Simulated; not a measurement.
# SnHSCl$_{2}$: molecular dynamics

- system: SnHSCl$_{2}$, multiplicity 2
- method: UKS revPBE-d3bj/def2-SVP

The geometry comes from this level: PBE0-D4/def2-TZVP. Figures and captions count atoms from 1; the log counts them from 0 in places.

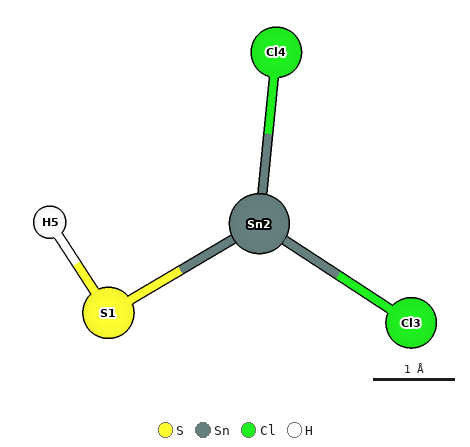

Figure 1. The structure as given in the input (ball-and-stick view, seen on its broad side; atoms are numbered from 1 in the order of the input). Sticks mark near contacts.

### Input file
```yaml
crystal:
  periodic: [false, false, false]
  atoms:
    - {symbol: S, position_ang: [-0.040051, 1.711103, 0.477659]}
    - {symbol: Sn, position_ang: [0.648565, -0.427345, -0.417279]}
    - {symbol: Cl, position_ang: [1.707766, -1.546201, 1.340859]}
    - {symbol: Cl, position_ang: [-1.278818, -1.644984, -0.972480]}
    - {symbol: H, position_ang: [-0.987561, 1.833727, -0.470159]}
basis:
  gaussian: {orbitals: def2-SVP}
magnetization: {spin_polarized: true, initial_magnetization: 1}
hamiltonian: {xc: {name: revPBE}, dispersion: d3bj}
md: {timestep: 1 fs, n_steps: 20, ensemble: nvt_langevin, temperature: 500, initial_velocities: maxwell_boltzmann, friction: 0.01, seed: 217}
```

Launch command:
```bash
dft run in.yaml --threads 4 --pin off --events-out ev --progress --plain --max-ram 10444MiB
```

### What the program printed
```
Functional definition: revPBE
  name "revPBE"
  cite "Zhang & Yang, Phys. Rev. Lett. 80, 890 (1998) doi:10.1103/PhysRevLett.80.890"
  cite "Perdew, Burke & Ernzerhof, Phys. Rev. Lett. 77, 3865 (1996) doi:10.1103/PhysRevLett.77.3865"
  parameter kappa = 1.245
  parameter beta = 0.06672455060314922
  exchange = pbe_x(kappa = kappa, mu = beta*pi^2/3)
  correlation = pbe_c(beta = beta)
944 factors; their error is unknown
mean field evaluation 1: about -41713.0776 eV, gradient 1.5e1 eV
mean field evaluation 2: about -41708.3732 eV, gradient 3.0e1 eV
mean field evaluation 4: about -41714.4508 eV, gradient 2.2e0 eV
mean field evaluation 8: about -41714.4887 eV, gradient 5.6e-2 eV
mean field evaluation 16: about -41714.4432 eV, gradient 4.5e-5 eV
mean field -41714.44321775 eV, -1532.9775131871 hartree, gradient 1.1e-5 eV, S^2 0.752257; 1 other end points of the search recorded, 0 dependent functions left out
the calculation of the forces begins
reference -41714.44325853 eV, -1532.9775146859 hartree; 37, 36 occupied and 48, 49 virtual orbitals, 944 factors
md step     0: t =     0.00 fs  T =   400.0 K  F+E_penalty+E_count = -41714.82799546 eV  E_kin = 0.258520 eV  (40 SCF iters)
these checks for a lower state are left out or cut short: starts, cluster_reference, orbital_swaps, neighbouring_geometries, increment
944 factors; their error is unknown
mean field -41714.44597612 eV, -1532.9776145554 hartree, gradient 2.8e-5 eV, S^2 0.752254; 0 other end points of the search recorded, 0 dependent functions left out
[... from here on the field's lines of each further geometry are left out, up to the last ...]
md step     1: t =     1.00 fs  T =   421.7 K  F+E_penalty+E_count = -41714.83062421 eV  E_kin = 0.272566 eV  (28 SCF iters, 3 dispersion substeps)
md step     2: t =     2.00 fs  T =   381.6 K  F+E_penalty+E_count = -41714.80854380 eV  E_kin = 0.246604 eV  (28 SCF iters, 3 dispersion substeps)
md step     3: t =     3.00 fs  T =   392.6 K  F+E_penalty+E_count = -41714.78182186 eV  E_kin = 0.253708 eV  (28 SCF iters, 3 dispersion substeps)
md step     4: t =     4.00 fs  T =   409.3 K  F+E_penalty+E_count = -41714.77614390 eV  E_kin = 0.264516 eV  (28 SCF iters, 3 dispersion substeps)
md step     5: t =     5.00 fs  T =   443.2 K  F+E_penalty+E_count = -41714.79546204 eV  E_kin = 0.286440 eV  (27 SCF iters, 3 dispersion substeps)
md step     6: t =     6.00 fs  T =   469.6 K  F+E_penalty+E_count = -41714.82308776 eV  E_kin = 0.303479 eV  (28 SCF iters, 3 dispersion substeps)
md step     7: t =     7.00 fs  T =   441.3 K  F+E_penalty+E_count = -41714.84467903 eV  E_kin = 0.285220 eV  (28 SCF iters, 3 dispersion substeps)
md step     8: t =     8.00 fs  T =   526.5 K  F+E_penalty+E_count = -41714.84086609 eV  E_kin = 0.340267 eV  (28 SCF iters, 3 dispersion substeps)
md step     9: t =     9.00 fs  T =   511.9 K  F+E_penalty+E_count = -41714.80866527 eV  E_kin = 0.330821 eV  (28 SCF iters, 3 dispersion substeps)
md step    10: t =    10.00 fs  T =   488.8 K  F+E_penalty+E_count = -41714.77879050 eV  E_kin = 0.315939 eV  (29 SCF iters, 3 dispersion substeps)
md step    11: t =    11.00 fs  T =   565.8 K  F+E_penalty+E_count = -41714.78737229 eV  E_kin = 0.365685 eV  (28 SCF iters, 3 dispersion substeps)
md step    12: t =    12.00 fs  T =   665.7 K  F+E_penalty+E_count = -41714.83461720 eV  E_kin = 0.430221 eV  (28 SCF iters, 3 dispersion substeps)
md step    13: t =    13.00 fs  T =   686.4 K  F+E_penalty+E_count = -41714.87629264 eV  E_kin = 0.443645 eV  (28 SCF iters, 3 dispersion substeps)
md step    14: t =    14.00 fs  T =   639.2 K  F+E_penalty+E_count = -41714.88173716 eV  E_kin = 0.413087 eV  (28 SCF iters, 3 dispersion substeps)
md step    15: t =    15.00 fs  T =   609.4 K  F+E_penalty+E_count = -41714.85584426 eV  E_kin = 0.393865 eV  (28 SCF iters, 3 dispersion substeps)
md step    16: t =    16.00 fs  T =   521.1 K  F+E_penalty+E_count = -41714.82423954 eV  E_kin = 0.336807 eV  (28 SCF iters, 3 dispersion substeps)
md step    17: t =    17.00 fs  T =   490.7 K  F+E_penalty+E_count = -41714.81789872 eV  E_kin = 0.317156 eV  (29 SCF iters, 3 dispersion substeps)
md step    18: t =    18.00 fs  T =   479.0 K  F+E_penalty+E_count = -41714.83864285 eV  E_kin = 0.309592 eV  (30 SCF iters, 3 dispersion substeps)
md step    19: t =    19.00 fs  T =   525.7 K  F+E_penalty+E_count = -41714.87302817 eV  E_kin = 0.339756 eV  (29 SCF iters, 3 dispersion substeps)
the calculation of the forces begins
reference -41714.51891537 eV, -1532.9802950235 hartree; 37, 36 occupied and 48, 49 virtual orbitals, 944 factors
944 factors; their error is unknown
mean field evaluation 128: about -41714.4991 eV, gradient 2.9e0 eV
mean field -41714.51887469 eV, -1532.9802935284 hartree, gradient 3.9e-5 eV, S^2 0.752572; 3 other end points of the search recorded, 0 dependent functions left out
the calculation of the forces begins
reference -41714.51891537 eV, -1532.9802950235 hartree; 37, 36 occupied and 48, 49 virtual orbitals, 944 factors
md step    20: t =    20.00 fs  T =   537.8 K  F+E_penalty+E_count = -41714.90038750 eV  E_kin = 0.347612 eV  (55 SCF iters, 3 dispersion substeps)
```

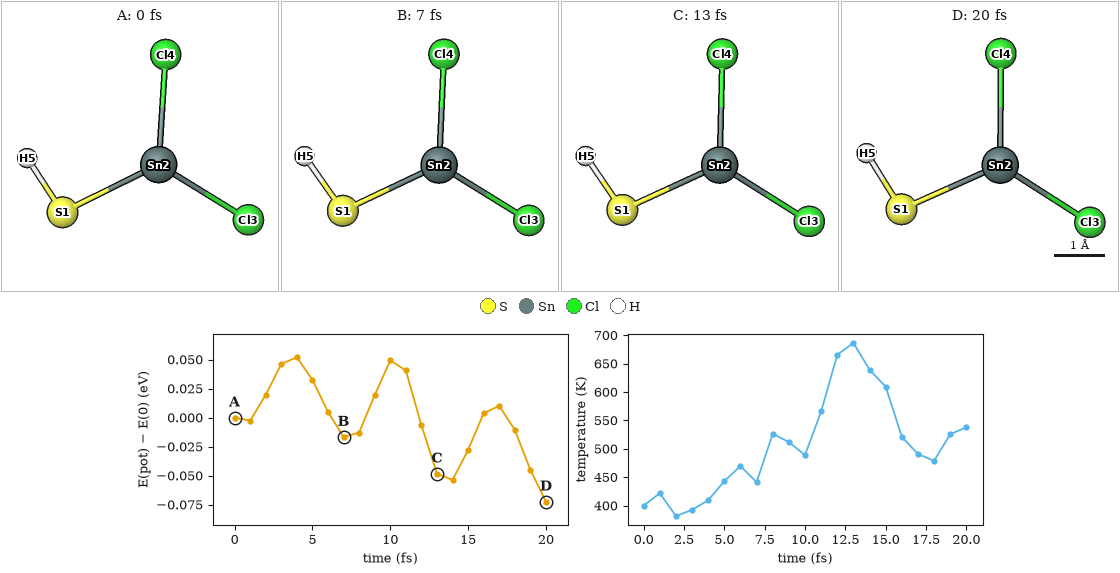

Figure 2. Frames of the molecular dynamics (ball-and-stick, seen on its broad side) above the curves, on which the letters mark them. The trajectory kept here has 21 frames over 20 fs. The temperature starts at 400 K, ranges from 382 to 686 K and averages 565 K over the second half. The potential energy ends 0.072 eV below its first value. After an unweighted best fit of the last frame on the first, the root-mean-square displacement is 0.08 Å.

```
Total energy: -41714.90042818 eV, -1532.9943153606 hartree
Atom 0 at    -0.202931     1.707564     0.430293 Å, force    -0.209830     0.207079    -0.263875 eV/Å
Atom 1 at     0.696107    -0.430932    -0.456296 Å, force    -0.064540     0.121986    -0.104514 eV/Å
Atom 2 at     1.749249    -1.466216     1.421827 Å, force     0.101010    -0.116437     0.152091 eV/Å
Atom 3 at    -1.323458    -1.624860    -0.973802 Å, force    -0.084598    -0.166311    -0.090176 eV/Å
Atom 4 at    -1.144347     1.757858    -0.580294 Å, force     0.257957    -0.046317     0.306475 eV/Å
Dipole moment:     0.104477     0.309809    -0.400877 e Å
```

### Trajectory as extended XYZ (Å, eV, eV/Å), 21 frames, from step=0 to step=20
```
5
Properties=species:S:1:pos:R:3:forces:R:3 step=0 time_fs=0.0 energy=-41714.82799 temperature=400.0
S    -0.0401    1.7111    0.4777    0.1180   0.6267   0.6303
Sn    0.6486   -0.4273   -0.4173    0.5692   0.1875  -0.7758
Cl    1.7078   -1.5462    1.3409    0.4058  -0.4196   0.6900
Cl   -1.2788   -1.6450   -0.9725   -0.7392  -0.4433  -0.2075
H    -0.9876    1.8337   -0.4702   -0.3538   0.0487  -0.3370
5
Properties=species:S:1:pos:R:3:forces:R:3 step=1 time_fs=1.0 energy=-41714.83062 temperature=421.7
S    -0.0469    1.7072    0.4745   -0.4745   0.7486   0.0728
Sn    0.6504   -0.4273   -0.4174    0.5358   0.1535  -0.8020
Cl    1.7099   -1.5436    1.3428    0.4035  -0.4141   0.6895
Cl   -1.2800   -1.6446   -0.9714   -0.7133  -0.4343  -0.2031
H    -1.0266    1.8385   -0.4880    0.2485  -0.0538   0.2428
5
Properties=species:S:1:pos:R:3:forces:R:3 step=2 time_fs=2.0 energy=-41714.80854 temperature=381.6
S    -0.0533    1.7033    0.4713   -0.9687   0.8553  -0.3760
Sn    0.6522   -0.4274   -0.4180    0.5016   0.1094  -0.8192
Cl    1.7121   -1.5411    1.3451    0.3973  -0.4045   0.6811
Cl   -1.2821   -1.6444   -0.9702   -0.6798  -0.4203  -0.1967
H    -1.0637    1.8406   -0.5067    0.7496  -0.1399   0.7108
5
Properties=species:S:1:pos:R:3:forces:R:3 step=3 time_fs=3.0 energy=-41714.78182 temperature=392.6
S    -0.0599    1.6996    0.4674   -1.2670   0.9279  -0.6294
Sn    0.6540   -0.4275   -0.4188    0.4644   0.0622  -0.8313
Cl    1.7140   -1.5382    1.3478    0.3898  -0.3939   0.6698
Cl   -1.2848   -1.6443   -0.9693   -0.6403  -0.4019  -0.1885
H    -1.0939    1.8396   -0.5188    1.0532  -0.1943   0.9794
5
Properties=species:S:1:pos:R:3:forces:R:3 step=4 time_fs=4.0 energy=-41714.77614 temperature=409.3
S    -0.0670    1.6968    0.4627   -1.3394   0.9625  -0.6660
Sn    0.6559   -0.4277   -0.4198    0.4211   0.0159  -0.8359
Cl    1.7157   -1.5348    1.3512    0.3793  -0.3804   0.6535
Cl   -1.2881   -1.6441   -0.9689   -0.5943  -0.3791  -0.1784
H    -1.1133    1.8383   -0.5184    1.1332  -0.2189   1.0269
5
Properties=species:S:1:pos:R:3:forces:R:3 step=5 time_fs=5.0 energy=-41714.79546 temperature=443.2
S    -0.0751    1.6943    0.4581   -1.2018   0.9656  -0.5101
Sn    0.6579   -0.4278   -0.4211    0.3740  -0.0225  -0.8349
Cl    1.7172   -1.5313    1.3548    0.3676  -0.3654   0.6348
Cl   -1.2914   -1.6440   -0.9684   -0.5474  -0.3559  -0.1684
H    -1.1216    1.8390   -0.5051    1.0076  -0.2217   0.8786
5
Properties=species:S:1:pos:R:3:forces:R:3 step=6 time_fs=6.0 energy=-41714.82309 temperature=469.6
S    -0.0839    1.6919    0.4542   -0.8975   0.9384  -0.2165
Sn    0.6599   -0.4282   -0.4228    0.3335  -0.0441  -0.8259
Cl    1.7185   -1.5275    1.3583    0.3557  -0.3504   0.6154
Cl   -1.2941   -1.6437   -0.9679   -0.5106  -0.3395  -0.1615
H    -1.1212    1.8415   -0.4852    0.7188  -0.2044   0.5885
5
Properties=species:S:1:pos:R:3:forces:R:3 step=7 time_fs=7.0 energy=-41714.84468 temperature=441.3
S    -0.0929    1.6900    0.4508   -0.3896   0.8647   0.2392
Sn    0.6616   -0.4288   -0.4246    0.3017  -0.0501  -0.8077
Cl    1.7201   -1.5235    1.3617    0.3436  -0.3365   0.5954
Cl   -1.2964   -1.6431   -0.9677   -0.4827  -0.3283  -0.1566
H    -1.1113    1.8416   -0.4614    0.2270  -0.1498   0.1297
5
Properties=species:S:1:pos:R:3:forces:R:3 step=8 time_fs=8.0 energy=-41714.84087 temperature=526.5
S    -0.1022    1.6886    0.4479    0.3175   0.7445   0.8539
Sn    0.6633   -0.4295   -0.4264    0.2753  -0.0463  -0.7788
Cl    1.7220   -1.5193    1.3652    0.3296  -0.3221   0.5721
Cl   -1.2986   -1.6419   -0.9681   -0.4580  -0.3191  -0.1522
H    -1.0955    1.8385   -0.4373   -0.4644  -0.0570  -0.4950
5
Properties=species:S:1:pos:R:3:forces:R:3 step=9 time_fs=9.0 energy=-41714.80866 temperature=511.9
S    -0.1116    1.6878    0.4454    1.0552   0.6043   1.4859
Sn    0.6653   -0.4304   -0.4287    0.2551  -0.0336  -0.7332
Cl    1.7240   -1.5150    1.3697    0.3108  -0.3037   0.5402
Cl   -1.3005   -1.6403   -0.9686   -0.4369  -0.3126  -0.1493
H    -1.0799    1.8350   -0.4198   -1.1842   0.0457  -1.1436
5
Properties=species:S:1:pos:R:3:forces:R:3 step=10 time_fs=10.0 energy=-41714.77879 temperature=488.8
S    -0.1206    1.6877    0.4432    1.5344   0.4983   1.8877
Sn    0.6675   -0.4312   -0.4311    0.2380  -0.0199  -0.6770
Cl    1.7261   -1.5106    1.3747    0.2893  -0.2833   0.5028
Cl   -1.3024   -1.6386   -0.9691   -0.4148  -0.3055  -0.1460
H    -1.0723    1.8292   -0.4141   -1.6469   0.1104  -1.5675
5
Properties=species:S:1:pos:R:3:forces:R:3 step=11 time_fs=11.0 energy=-41714.78737 temperature=565.8
S    -0.1294    1.6887    0.4409    1.5292   0.4654   1.8490
Sn    0.6698   -0.4317   -0.4336    0.2166  -0.0061  -0.6163
Cl    1.7283   -1.5061    1.3799    0.2674  -0.2630   0.4639
Cl   -1.3047   -1.6368   -0.9697   -0.3873  -0.2949  -0.1413
H    -1.0782    1.8210   -0.4220   -1.6259   0.0987  -1.5553
5
Properties=species:S:1:pos:R:3:forces:R:3 step=12 time_fs=12.0 energy=-41714.83462 temperature=665.7
S    -0.1380    1.6908    0.4389    1.0133   0.4922   1.3364
Sn    0.6724   -0.4321   -0.4364    0.1864   0.0129  -0.5562
Cl    1.7304   -1.5012    1.3851    0.2470  -0.2448   0.4274
Cl   -1.3074   -1.6350   -0.9703   -0.3552  -0.2824  -0.1357
H    -1.0980    1.8144   -0.4445   -1.0915   0.0220  -1.0718
5
Properties=species:S:1:pos:R:3:forces:R:3 step=13 time_fs=13.0 energy=-41714.87629 temperature=686.4
S    -0.1464    1.6931    0.4376    0.2666   0.5351   0.5980
Sn    0.6750   -0.4321   -0.4394    0.1512   0.0320  -0.4993
Cl    1.7323   -1.4961    1.3899    0.2278  -0.2275   0.3927
Cl   -1.3101   -1.6334   -0.9709   -0.3207  -0.2691  -0.1300
H    -1.1267    1.8101   -0.4773   -0.3249  -0.0704  -0.3615
5
Properties=species:S:1:pos:R:3:forces:R:3 step=14 time_fs=14.0 energy=-41714.88174 temperature=639.2
S    -0.1544    1.6950    0.4363   -0.3978   0.5610  -0.0782
Sn    0.6779   -0.4319   -0.4424    0.1163   0.0425  -0.4446
Cl    1.7345   -1.4914    1.3947    0.2081  -0.2094   0.3569
Cl   -1.3123   -1.6323   -0.9717   -0.2840  -0.2545  -0.1240
H    -1.1556    1.8058   -0.5137    0.3574  -0.1396   0.2898
5
Properties=species:S:1:pos:R:3:forces:R:3 step=15 time_fs=15.0 energy=-41714.85584 temperature=609.4
S    -0.1620    1.6962    0.4350   -0.8979   0.5634  -0.6175
Sn    0.6808   -0.4317   -0.4453    0.0839   0.0482  -0.3940
Cl    1.7365   -1.4866    1.3992    0.1902  -0.1934   0.3239
Cl   -1.3144   -1.6313   -0.9725   -0.2480  -0.2401  -0.1183
H    -1.1798    1.8000   -0.5512    0.8717  -0.1782   0.8059
5
Properties=species:S:1:pos:R:3:forces:R:3 step=16 time_fs=16.0 energy=-41714.82424 temperature=521.1
S    -0.1697    1.6976    0.4342   -1.1710   0.5334  -0.9585
Sn    0.6838   -0.4317   -0.4480    0.0498   0.0594  -0.3438
Cl    1.7386   -1.4817    1.4037    0.1742  -0.1794   0.2934
Cl   -1.3164   -1.6305   -0.9730   -0.2127  -0.2257  -0.1127
H    -1.1946    1.7937   -0.5816    1.1597  -0.1876   1.1216
5
Properties=species:S:1:pos:R:3:forces:R:3 step=17 time_fs=17.0 energy=-41714.81790 temperature=490.7
S    -0.1778    1.6998    0.4339   -1.2006   0.4684  -1.0712
Sn    0.6868   -0.4317   -0.4503    0.0140   0.0804  -0.2893
Cl    1.7410   -1.4771    1.4081    0.1583  -0.1662   0.2630
Cl   -1.3185   -1.6293   -0.9732   -0.1785  -0.2112  -0.1068
H    -1.1969    1.7864   -0.5969    1.2069  -0.1714   1.2043
5
Properties=species:S:1:pos:R:3:forces:R:3 step=18 time_fs=18.0 energy=-41714.83864 temperature=479.0
S    -0.1862    1.7023    0.4332   -1.0442   0.3863  -0.9937
Sn    0.6899   -0.4317   -0.4525   -0.0149   0.1020  -0.2300
Cl    1.7436   -1.4732    1.4125    0.1411  -0.1516   0.2297
Cl   -1.3202   -1.6277   -0.9732   -0.1490  -0.1984  -0.1019
H    -1.1883    1.7774   -0.5994    1.0671  -0.1383   1.0959
5
Properties=species:S:1:pos:R:3:forces:R:3 step=19 time_fs=19.0 energy=-41714.87303 temperature=525.7
S    -0.1945    1.7047    0.4318   -0.7172   0.3012  -0.7289
Sn    0.6931   -0.4314   -0.4545   -0.0414   0.1137  -0.1696
Cl    1.7463   -1.4697    1.4171    0.1217  -0.1345   0.1925
Cl   -1.3218   -1.6261   -0.9735   -0.1174  -0.1833  -0.0964
H    -1.1702    1.7687   -0.5929    0.7542  -0.0971   0.8025
5
Properties=species:S:1:pos:R:3:forces:R:3 step=20 time_fs=20.0 energy=-41714.90039 temperature=537.8
S    -0.2029    1.7076    0.4303   -0.2098   0.2071  -0.2639
Sn    0.6961   -0.4309   -0.4563   -0.0645   0.1220  -0.1045
Cl    1.7492   -1.4662    1.4218    0.1010  -0.1164   0.1521
Cl   -1.3235   -1.6249   -0.9738   -0.0846  -0.1663  -0.0902
H    -1.1443    1.7579   -0.5803    0.2580  -0.0463   0.3065
```

### Key numbers

| quantity | value |
| --- | --- |
| outcome | finished |
| mean temperature over the second half | 565 K |
| trajectory | 20 steps, 20 fs |
| ensemble | nvt_langevin |
| temperature in the input | 500 K |
| time step | 1 fs |
| potential energy (last step) | −41714.9004 eV |
| mean-field energy (last step) | −41714.5189 eV |
| dispersion energy (last step) | −0.3815 eV |
| ⟨S²⟩ (last step) | 0.753 |
| SCF solution under orbital rotations (last step) | stable |
| largest force (length of the vector) (last step) | 0.403 eV/Å |
| dipole moment (last step) | 2.48 D |
| hardware | 4 threads of Arm Neoverse V2, 23 GiB of memory available, shared host |
| wall time | 24 s (CPU time 87 s) |
| peak memory | 0.16 GiB |

So short a trajectory is not equilibrated. The logged temperature at the start can lie below the typed one, since it is counted over all degrees of freedom.
